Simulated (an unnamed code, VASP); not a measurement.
# MgTe: VASP beside the unnamed code

Wanted: the spread between two codes on one cell, functional and k mesh.

Main program and level: unnamed code; plane waves, with VASP 6.6.1 beside it; single point at PBE, dielectric response at PBE and single point at PBE, spin-orbit coupling.

### 1. Starting point

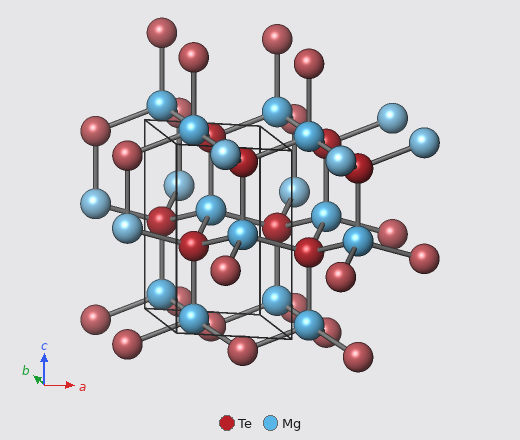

Start, viewed slightly off an axis; tellurium red, magnesium blue. 2×2×1 cells are drawn. Some periodic images of atoms are drawn too.

### 2. The unnamed code: single point, PBE

The unnamed code runs on its default PAW (the set named soft_2) files.

With cell and atoms fixed, the geometry can't cause a difference; cores, projectors, grids and the points listed under the comparison can.

Input file input.yaml:

```yaml
crystal:
  lattice:
    - [4.52, 0.0, 0.0]
    - [-2.26, 3.9144348251, 0.0]
    - [0.0, 0.0, 7.33]
  atoms:
    - { symbol: Te, position: [0.6666666667, 0.3333333333, 0.885] }
    - { symbol: Te, position: [0.3333333333, 0.6666666667, 0.385] }
    - { symbol: Mg, position: [0.6666666667, 0.3333333333, 0.5] }
    - { symbol: Mg, position: [0.3333333333, 0.6666666667, 0.0] }
hamiltonian:
  xc: pbe
  pseudopotentials: { kind: paw }
kpoints:
  mp_grid: { grid: [6, 6, 3] }
scf:
  occupations: { method: gaussian, width: 0.05 }
  n_extra_bands: 5
output:
  forces: true
  stress: true
  eigenvalues: true
```

Run with:

```console
> dft run input.yaml --threads 2 --pin off --max-ram 4608MiB --backend cpu --events-out ev --progress --plain --runs-dir out
```

Numbers of over 12 decimals in the logs are rounded to 6 here.

What it wrote:

```text
scf.n_extra_bands = 5 over 26 filled bands (N_el = 52.0): the run solves 31 bands
Engine: dft, aarch64-unknown-linux-gnu
Pseudopotentials: kind: paw
Pseudopotential: Te, paw, valence charge 16, recommended cutoff 420 eV (normal), Te.paw
Pseudopotential: Mg, paw, valence charge 10, recommended cutoff 420 eV (normal), Mg.paw
Functional definition: PBE
  parameter kappa = 0.804
  parameter beta = 0.066725
  exchange = pbe_x(kappa = kappa, mu = beta*pi^2/3)
  correlation = pbe_c(beta = beta)
Crystal: 4 atoms, lattice volume = 129.691 Å³
Basis set: ecut = 420 eV, 2539 PW (Γ), exchange–correlation on 64×64×100 points (8 copies of the dense FFT grid, shifted against one another)
Bands: 31, of which v1, the nominal top of the filled ones, is band 26 counted from 1 (25 counted from 0)
Symmetry: 12 space group operations
Space group: P63mc (ITA 186), of the structure as read, at distance tolerance 5.1e-5 Å
k-points: 14 of 108 (time reversal used)
Non-local potential: Te, projectors of the file, l = 0: 2, l = 1: 2, l = 2: 2, l = 3: 2
Non-local potential: Mg, projectors of the file, l = 0: 3, l = 1: 2, l = 2: 1
PAW form: soft (Blöchl's): semilocal exchange-correlation on the pseudo side does not see the compensation charge
PAW one-centre angular grid: Te, 590 points (default); XC on 64 Gauss nodes
PAW one-centre angular grid: Mg, 110 points (default); XC on 64 Gauss nodes
Initial density: superposition of atomic densities (neutral atoms: chi_scale 0, normalization atom), corrected by the library's trained network
Initial wavefunctions: pseudopotential atomic-orbital guess
Functional: x = pbe(κ = 0.804, μ = 0.219515), c = pbe(β = 0.066725)
SCF iter   1: F=—  HF=-17810.979253 eV  |F-HF|=—  |Δ(HF+E_count)|=         —  Δρ=7.72e-4  dr2=1.42e-3  ethr=1.77e-3  ⟨swp⟩=8.0  Hψ=2112  notcnv=0
preconditioner: auto → Resta (q_TF=auto, 2.343 Å⁻¹)  ε∞=3.4  [insulator: Δε(μ)=2.552 eV  Ē_g=8.413 eV  σ=0.050 eV  W_gap=1.00  n_scr=22 (ndim 8)  ℏωp=13.0 eV  f_vac=0.097  D(μ)=0.00/eV (n_scr^D=0)  ε∞_Penn≈3.4]
SCF iter   2: F=—  HF=-17810.976829 eV  |F-HF|=—  |Δ(HF+E_count)|=   2.42e-3  Δρ=4.86e-4  dr2=6.51e-4  ethr=2.74e-6  ⟨swp⟩=2.8  Hψ=870  notcnv=0
SCF iter   3: F=—  HF=-17810.976766 eV  |F-HF|=—  |Δ(HF+E_count)|=   6.32e-5  Δρ=2.27e-4  dr2=5.36e-5  ethr=1.25e-6  ⟨swp⟩=3.1  Hψ=753  notcnv=0
SCF iter   4: F=—  HF=-17810.976780 eV  |F-HF|=—  |Δ(HF+E_count)|=   1.37e-5  Δρ=1.02e-4  dr2=1.37e-5  ethr=1.03e-7  ⟨swp⟩=2.0  Hψ=729  notcnv=0
SCF iter   5: F=—  HF=-17810.976779 eV  |F-HF|=—  |Δ(HF+E_count)|=   6.91e-7  Δρ=1.68e-5  dr2=6.35e-7  ethr=2.63e-8  ⟨swp⟩=2.1  Hψ=770  notcnv=0
SCF iter   6: F=-17810.976780 eV  HF=-17810.976780 eV  |F-HF|=2.13e-8  |Δ(HF+E_count)|=   8.21e-7  Δρ=4.45e-6  dr2=3.00e-8  ethr=1.92e-10  ⟨swp⟩=9.6  Hψ=2172  notcnv=0
SCF 1 converged in 6 iterations: F = -17810.976780 eV  dr2 = 3.00e-8
  greatest PAW one-centre occupation: 1.000 electrons in one spin orbital (limit 2), on the Mg atom at site 3 (counted from 0), in its partial waves of l = 0
SCF converged after 6 iterations
Free energy (F): -17810.976780 eV
Harris-Foulkes:  -17810.976780 eV  (|F-HF|=2.13e-8)
Internal energy: -17810.976780 eV  (E = F + TS)
E sigma→0 (E₀):  -17810.976780 eV
Fermi energy:    6.099834 eV
--- Per-component energies (eV) ---
  E_band       = -1316.383114
  E_kinetic    = 514.220471
  E_local      = -6541.923121  (includes V_loc(G=0)·N_el)
  E_nonlocal   = -428.059796
  E_hartree    = 3121.298835
  E_xc         = -307.274140
  E_vxc        = -284.093484  (∫ρ·V_xc dr)
  E_paw        = -9911.332565  (= ΣΔE_a)
  E_vpaw       = -819.137075  (= ΣTr[D̂ρ^β])
  E_aug_tail   = -0.000399  (compensation charges beyond the density's cutoff)
  E_ewald      = -4257.906065
  E_smearing   = -0.000000  (= −TS)
  E_closure    = 0.000000  (closes the sum)
  Σ components = -17810.976780   (vs F -17810.976780, Δ=0.00e0)
--- Forces (eV/Å), atoms counted from 1 ---
  atom   1  Te     0.00000000    -0.00000000    -0.23363611
  atom   2  Te    -0.00000000    -0.00000000    -0.23363611
  atom   3  Mg     0.00000000     0.00000000     0.23361423
  atom   4  Mg     0.00000000    -0.00000000     0.23361423
  max |Σ_I F_I| component: 4.38e-5 eV/Å
--- Stress (GPa, compression-positive) ---
        2.872774       0.000000       0.000000
        0.000000       2.872774      -0.000000
       -0.000000      -0.000000       1.497001
  P = ⅓ Tr σ = 2.4142 GPa (24.142 kbar)
--- Band table (eV; the first three rows and the last of 14) ---
  k-point 0: bands = [... 22 lower, 4.1668, 4.6677, 4.6677, 4.8192, 7.3805, 7.7337, 10.0364, 10.0364, ... 1 higher]
  k-point 1: bands = [... 22 lower, 4.2821, 4.2821, 4.5318, 4.5318, 8.0157, 8.2944, 10.1087, 10.1087, ... 1 higher]
  k-point 2: bands = [... 22 lower, 3.7199, 3.9260, 4.5608, 4.6790, 8.2886, 8.4615, 9.7914, 10.3420, ... 1 higher]
  k-point 13: bands = [... 22 lower, 2.4286, 2.9229, 3.9295, 3.9295, 9.0320, 9.0320, 9.1183, 10.6447, ... 1 higher]
```

Run time: 8.2 s. Hardware: 2 threads of Arm Neoverse N1, shared host; peak memory 0.31 GiB.

The run ends at a pressure of 2.41 GPa, with forces up to 0.23 eV/Å.

### 3. VASP: single point, PBE

The same cell, functional, mesh and smearing now go to VASP, with its own data sets and cutoff.

Lines of VASP's logs that name or quote its potential files are left out.

Input file INCAR:

```
SYSTEM = MgTe
PREC = Accurate
ENCUT = 400
EDIFF = 1E-07
NELM = 100
ISMEAR = 0
SIGMA = 0.05
LREAL = .FALSE.
ALGO = Normal
GGA = PE
NBANDS = 14
LORBIT = 11
LWAVE = .FALSE.
LCHARG = .FALSE.
KPAR = 4
```

Input file POSCAR:

```
MgTe
1.0
    4.5200000000      0.0000000000      0.0000000000
   -2.2600000000      3.9144348251      0.0000000000
    0.0000000000      0.0000000000      7.3300000000
Te Mg
2 2
Direct
    0.6666666667      0.3333333333      0.8850000000
    0.3333333333      0.6666666667      0.3850000000
    0.6666666667      0.3333333333      0.5000000000
    0.3333333333      0.6666666667      0.0000000000
```

Input file KPOINTS:

```
Automatic mesh
0
Gamma
6 6 3
0 0 0
```

The projector-augmented-wave data sets are Te and Mg (PBE family, release 64).

Run with:

```console
> mpirun -np 4 vasp_std
```

What it wrote:

```text
[banner, memory and clock lines left out]
running    4 mpi-ranks, on    1 nodes
 distrk:  each k-point on    1 cores,    4 groups
 distr:  one band on    1 cores,    1 groups

 POSCAR found type information on POSCAR TeMg
 POSCAR found :  2 types and       4 ions
 LDA part: xc-table for (Slater+PW92), standard interpolation
 POSCAR, INCAR and KPOINTS ok, starting setup
 FFT: planning ... GRIDC
 FFT: planning ... GRID_SOFT
 FFT: planning ... GRID
 WAVECAR not read
 entering main loop
       N       E                     dE             d eps       ncg     rms          rms(c)
DAV:   1     0.475536094128E+02    0.47554E+02   -0.44842E+03   392   0.699E+02
DAV:   2    -0.937176650077E+01   -0.56925E+02   -0.51876E+02   552   0.114E+02
DAV:   3    -0.130386434132E+02   -0.36669E+01   -0.36472E+01   536   0.309E+01
DAV:   4    -0.131038342944E+02   -0.65191E-01   -0.65185E-01   508   0.527E+00
DAV:   5    -0.131047793240E+02   -0.94503E-03   -0.94501E-03   544   0.629E-01    0.416E+00
DAV:   6    -0.127773173803E+02    0.32746E+00   -0.44036E-01   428   0.292E+00    0.286E+00
DAV:   7    -0.127309992107E+02    0.46318E-01   -0.33034E-01   464   0.259E+00    0.127E+00
DAV:   8    -0.127359917910E+02   -0.49926E-02   -0.17705E-02   410   0.716E-01    0.215E-01
DAV:   9    -0.127359699372E+02    0.21854E-04   -0.44279E-04   500   0.140E-01    0.109E-01
DAV:  10    -0.127363019274E+02   -0.33199E-03   -0.55007E-04   416   0.132E-01    0.401E-02
DAV:  11    -0.127362928005E+02    0.91269E-05   -0.24408E-05   488   0.238E-02    0.146E-02
DAV:  12    -0.127362972506E+02   -0.44501E-05   -0.90930E-06   440   0.164E-02    0.663E-03
DAV:  13    -0.127362976611E+02   -0.41055E-06   -0.43756E-07   536   0.366E-03    0.223E-03
DAV:  14    -0.127362977129E+02   -0.51714E-07   -0.36245E-08   322   0.108E-03
   1 F= -.12736298E+02 E0= -.12736298E+02  d E =-.144378E-12
```

Hardware: 4 MPI ranks of Intel Xeon 6975P-C (Granite Rapids), shared host.

From OUTCAR (step 3):

```text
ion  position               nearest neighbor table
   1  0.667  0.333  0.885-   4 2.74   4 2.74   4 2.74   3 2.82
   2  0.333  0.667  0.385-   3 2.74   3 2.74   3 2.74   4 2.82
   3  0.667  0.333  0.500-   2 2.74   2 2.74   2 2.74   1 2.82
   4  0.333  0.667  0.000-   1 2.74   1 2.74   1 2.74   2 2.82

  LATTYP: Found a hexagonal cell.
 ALAT       =     4.5200000000
 C/A-ratio  =     1.6216814159

 Subroutine GETGRP returns: Found 12 space group operations
 (whereof  6 operations were pure point group operations)

The static configuration has the point symmetry C_3v.
 The point group associated with its full space group is C_6v.

 Found     14 irreducible k-points:

   k-points           NKPTS =     14   k-points in BZ     NKDIM =     14   number of bands    NBANDS=     14

   dimension x,y,z NGX =    30 NGY =   30 NGZ =   48
   dimension x,y,z NGXF=    60 NGYF=   60 NGZF=   96

   ENCUT  =  400.0 eV  29.40 Ry    5.42 a.u.   7.37  7.37 11.95*2*pi/ulx,y,z

   NELECT =      16.0000    total number of electrons

 k-points in reciprocal lattice and weights: Automatic mesh
   0.00000000  0.00000000  0.00000000       0.009
   0.16666667  0.00000000  0.00000000       0.056
   0.33333333 -0.00000000  0.00000000       0.056
   0.50000000 -0.00000000  0.00000000       0.028
   0.16666667  0.16666667  0.00000000       0.056
   0.33333333  0.16666667  0.00000000       0.111
   0.33333333  0.33333333  0.00000000       0.019
   0.00000000  0.00000000  0.33333333       0.019
   0.16666667  0.00000000  0.33333333       0.111
[...]
0.33333333  0.16666667  0.33333333       0.222
   0.33333333  0.33333333  0.33333333       0.037

 average (electrostatic) potential at core
       1 -90.5523       2 -90.5523       3 -38.7236       4 -38.7236

 E-fermi :   2.5237

 k-point     1 :       0.0000    0.0000    0.0000
  band No.  band energies     occupation
    ...
      4       1.6372      2.00000
      5       1.6372      2.00000
      6       2.1411      2.00000
      7       2.1411      2.00000
      8       2.2928      2.00000
      9       4.8452      0.00000
     10       5.1910      0.00000
     11       7.4842      0.00000
     12       7.4842      0.00000
     13       7.8992      0.00000
    ...

 k-point     2 :       0.1667    0.0000    0.0000
  band No.  band energies     occupation
    ...
      4       0.7494      2.00000
      5       1.1895      2.00000
      6       1.3950      2.00000
      7       2.0333      2.00000
      8       2.1518      2.00000
      9       5.7540      0.00000
     10       5.9188      0.00000
     11       7.2457      0.00000
     12       7.7930      0.00000
     13       7.8991      0.00000
    ...

 k-point     3 :       0.3333   -0.0000    0.0000
  band No.  band energies     occupation
    ...
      4      -0.2048      2.00000
      5       0.0253      2.00000
      6       1.0227      2.00000
      7       1.6796      2.00000
      8       1.7966      2.00000
      9       5.5674      0.00000
     10       6.2355      0.00000
     11       6.8604      0.00000
     12       7.9375      0.00000
     13       8.1925      0.00000
    ...

  Total        2.3219086      2.3219086      1.2034500      0.0000000      0.0000000      0.0000000
  in kB       28.6842984     28.6842984     14.8671309      0.0000000      0.0000000      0.0000000
  external PRESSURE =      24.0785759 kB  Pullay stress =       0.0000000 kB

  energy-cutoff  :      400.00
  volume of cell :      129.69
      direct lattice vectors                 reciprocal lattice vectors
     4.520000000  0.000000000  0.000000000     0.221238938  0.127732360  0.000000000
    -2.260000000  3.914434825  0.000000000     0.000000000  0.255464721  0.000000000
     0.000000000  0.000000000  7.330000000     0.000000000  0.000000000  0.136425648

 POSITION                                       TOTAL-FORCE (eV/Angst)
 -----------------------------------------------------------------------------------
      2.26000      1.30481      6.48705         0.000000      0.000000     -0.235287
     -0.00000      2.60962      2.82205         0.000000     -0.000000     -0.235287
      2.26000      1.30481      3.66500        -0.000000      0.000000      0.235287
     -0.00000      2.60962      0.00000         0.000000     -0.000000      0.235287
 -----------------------------------------------------------------------------------
    total drift:                               -0.000000     -0.000000      0.000051

  FREE ENERGIE OF THE ION-ELECTRON SYSTEM (eV)
  ---------------------------------------------------
  free  energy   TOTEN  =       -12.7362977129 eV

  energy  without entropy=      -12.7362977129  energy(sigma->0) =      -12.73629771

 total charge
# of ion       s       p       d       tot
------------------------------------------
    1        1.335   2.175   0.010   3.521
    2        1.335   2.175   0.010   3.521
    3        0.177   0.136   0.026   0.338
    4        0.177   0.136   0.026   0.338
--------------------------------------------------
tot          3.025   4.622   0.073   7.719

[... 3 further parts left out ...]
```

The run ends at a pressure of 2.41 GPa, with forces up to 0.24 eV/Å.

### 4. Comparison

Known differences besides the PAW data sets themselves: the data sets hold 52 valence electrons in the unnamed code (default PAW (the set named soft_2) files) and 16 in VASP; the cutoff is 420 eV in the unnamed code and 400 eV in VASP; VASP leaves aspherical gradient terms in its spheres out (LASPH is not set), the unnamed code keeps them. Total energies have different zeros and are not compared.

Compared:

| quantity | unnamed code | VASP | difference |
| --- | --- | --- | --- |
| pressure (GPa) | 2.41 | 2.41 | +0.01 |
| gap on the k mesh (eV) | 2.561 | 2.552 | +0.009 |

Forces (eV/Å; atoms numbered as in POSCAR):

| atom | unnamed code x, y, z | VASP x, y, z |
| --- | --- | --- |
| Te1 | 0.000, 0.000, -0.234 | 0.000, 0.000, -0.235 |
| Te2 | 0.000, 0.000, -0.234 | 0.000, 0.000, -0.235 |
| Mg3 | 0.000, 0.000, 0.234 | 0.000, 0.000, 0.235 |
| Mg4 | 0.000, 0.000, 0.234 | 0.000, 0.000, 0.235 |

The forces differ by 1.0 meV/Å r.m.s., which is 0.7 % of the r.m.s. force of 0.14 eV/Å (both taken over all components). The unnamed code's pressure holds a Pulay correction of 0.01 GPa; VASP's holds none.

### 5. Looking for the cause

An all-electron run, which needs no data sets, serves as referee.

| run | r.m.s. force difference (meV/Å) |
| --- | --- |
| as above | 0.96 |
| unnamed code's all-electron LAPW method | 0.81 |

The further unnamed-code run took 29 s on 2 threads of Arm Neoverse N1, shared host.

### 6. VASP: dielectric response, PBE

The response to a field tests empty states and converges slowly with the mesh.

Input file INCAR:

```
SYSTEM = MgTe
PREC = Accurate
ENCUT = 400
EDIFF = 1E-08
NELM = 100
ISMEAR = 0
SIGMA = 0.01
LREAL = .FALSE.
ALGO = Normal
GGA = PE
NBANDS = 14
LWAVE = .FALSE.
LCHARG = .FALSE.
KPAR = 4
LEPSILON = .TRUE.
```

POSCAR is that of step 3.

Input file KPOINTS:

```
Automatic mesh
0
Gamma
8 8 5
0 0 0
```

Run with:

```console
> mpirun -np 4 vasp_std
```

What it wrote:

```text
[... set-up lines as in an earlier step ...]
 entering main loop
       N       E                     dE             d eps       ncg     rms          rms(c)
DAV:   1     0.491706714913E+02    0.49171E+02   -0.45801E+03   840   0.708E+02
DAV:   2    -0.909262083789E+01   -0.58263E+02   -0.53886E+02  1192   0.113E+02
DAV:   3    -0.130299174469E+02   -0.39373E+01   -0.39213E+01  1122   0.328E+01
DAV:   4    -0.131059813269E+02   -0.76064E-01   -0.76059E-01  1138   0.561E+00
[...]
DAV:  15    -0.127391089610E+02   -0.18919E-07   -0.29123E-08   978   0.847E-04    0.255E-04
DAV:  16    -0.127391089742E+02   -0.13203E-07   -0.28741E-09   672   0.261E-04    0.871E-05
DAV:  17    -0.127391089819E+02   -0.76694E-08   -0.28666E-10   510   0.108E-04
   1 F= -.12739109E+02 E0= -.12739109E+02  d E =-.267862E-29
 Linear response reoptimize wavefunctions to high precision
DAV:   1    -0.127391089811E+02    0.75920E-09   -0.25472E-11   594   0.380E-05
DAV:   2    -0.127391089812E+02   -0.36721E-10   -0.28255E-12   468   0.164E-05
 Linear response G [H, r] |phi>, progress :
  Direction:   1
[...]
RMM:  12    -0.181490776431E+01   -0.17542E-05   -0.43443E-07  4439   0.114E-04    0.455E-05
RMM:  13    -0.181490537063E+01    0.23937E-05   -0.11408E-07  3325   0.580E-05    0.878E-06
 change of polarisation eV/A/(eV/A) component  2 :    -0.579     3.203     0.000
 dielectric tensor                  component  2 :    -0.807     5.468     0.000
 Linear response to external field, progress :
  Direction:   3
       N       E                     dE             d eps       ncg     rms          rms(c)
RMM:   1    -0.181918390791E+01   -0.18192E+01   -0.53503E+00  1665   0.390E+00
RMM:   2    -0.183199505440E+01   -0.12811E-01   -0.29958E-02  1458   0.746E-01    0.296E+00
RMM:   3    -0.172437465462E+01    0.10762E+00   -0.14362E-01  1370   0.156E+00    0.154E+00
RMM:   4    -0.181202074487E+01   -0.87646E-01   -0.15973E-01  1374   0.169E+00    0.271E-01
[...]
RMM:  12    -0.187973638163E+01   -0.21514E-05   -0.50158E-08  1330   0.117E-04    0.417E-05
RMM:  13    -0.187973405374E+01    0.23279E-05   -0.60898E-08   968   0.549E-05    0.108E-05
RMM:  14    -0.187973381733E+01    0.23641E-06   -0.55826E-09   731   0.579E-05    0.321E-06
 change of polarisation eV/A/(eV/A) component  3 :    -0.315    -0.349     3.321
 dielectric tensor                  component  3 :    -0.440    -0.487     5.633
 Born effective charges drift removed
```

Hardware: 4 MPI ranks of Intel Xeon 6975P-C (Granite Rapids), shared host.

From OUTCAR (step 6):

```text
  Total        2.3149890      2.3149890      1.2009663      0.0000000     -0.0000000      0.0000000
  in kB       28.5988146     28.5988146     14.8364475      0.0000000     -0.0000000      0.0000000
  external PRESSURE =      24.0113589 kB  Pullay stress =       0.0000000 kB

 POSITION                                       TOTAL-FORCE (eV/Angst)
 -----------------------------------------------------------------------------------
      2.26000      1.30481      6.48705        -0.000000      0.000000     -0.234991
     -0.00000      2.60962      2.82205         0.000000      0.000000     -0.234991
      2.26000      1.30481      3.66500         0.000000      0.000000      0.234991
     -0.00000      2.60962      0.00000        -0.000000      0.000000      0.234991
 -----------------------------------------------------------------------------------
    total drift:                               -0.000000     -0.000000      0.000069

 MACROSCOPIC STATIC DIELECTRIC TENSOR (including local field effects in DFT)
 ------------------------------------------------------
           5.468332    -0.000000     0.000000
          -0.000000     5.468332     0.000000
           0.000000     0.000000     5.633126
 ------------------------------------------------------

[... 1 part as in an earlier step ...]

[... 1 further part left out ...]
```

### 7. The unnamed code: dielectric response, PBE

The same cell, functional and mesh now go to the unnamed code, which takes its cutoff from its data sets.

input.yaml, the sections that differ from step 2:

```yaml
kpoints:
  mp_grid: { grid: [8, 8, 5] }
scf:
  occupations: { method: fixed }
dielectric:
  method: response
# crystal, hamiltonian: as in step 2
# output: removed
```

Run with:

```console
> dft run input.yaml --threads 2 --pin off --max-ram 4608MiB --backend cpu --events-out ev --progress --plain --runs-dir out
```

What it wrote:

```text
[...]
Crystal: 4 atoms, lattice volume = 129.691 Å³
Basis set: ecut = 420 eV, 2539 PW (Γ), exchange–correlation on 64×64×100 points (8 copies of the dense FFT grid, shifted against one another)
Bands: 32, of which v1, the nominal top of the filled ones, is band 26 counted from 1 (25 counted from 0)
Symmetry: 12 space group operations
k-points: 93 of 320 (irreducible under 2 space group operations, time reversal used)
[...]
-0.00000   -1.87155   -0.00000
[...]
site 2:
[...]
0.00000    0.00000    1.95090
    site 3:
         1.87155    0.00000   -0.00000
        -0.00000    1.87155    0.00000
         0.00000    0.00000    1.95090
  Z* charge neutrality: 3.554e-3 e pre-enforcement
  solved inside a basis spanned on kpoints, on 8×8×6 k-points, its susceptibility summed on 12×12×6: ε∞ is read to err by 2.3e-2, Z* by 1.9e-2 e (field_mesh: kpoints solves on kpoints); Z* is corrected for what the basis lacks
[key lines of the parts left out:]
SCF converged after 9 iterations
Free energy (F): -17810.979539 eV
Fermi energy:    4.817902 eV
```

Run time: 4.6 min. Hardware: 2 threads; peak memory 1.6 GiB.

[end of part 1 of 2]

[Lines on the potential files, build, host, timing and source positions are cut from VASP's logs without a mark.]

[Logs are printed without paths, hosts, clocks, repeated set-up lines and the standing remarks that a program may print on its own settings, such as how far it seeks lower states.]

[Hosts, paths, dates, database ids (printed as entryN), source tags and the programs' standing remarks are cut or masked in the printed files.]
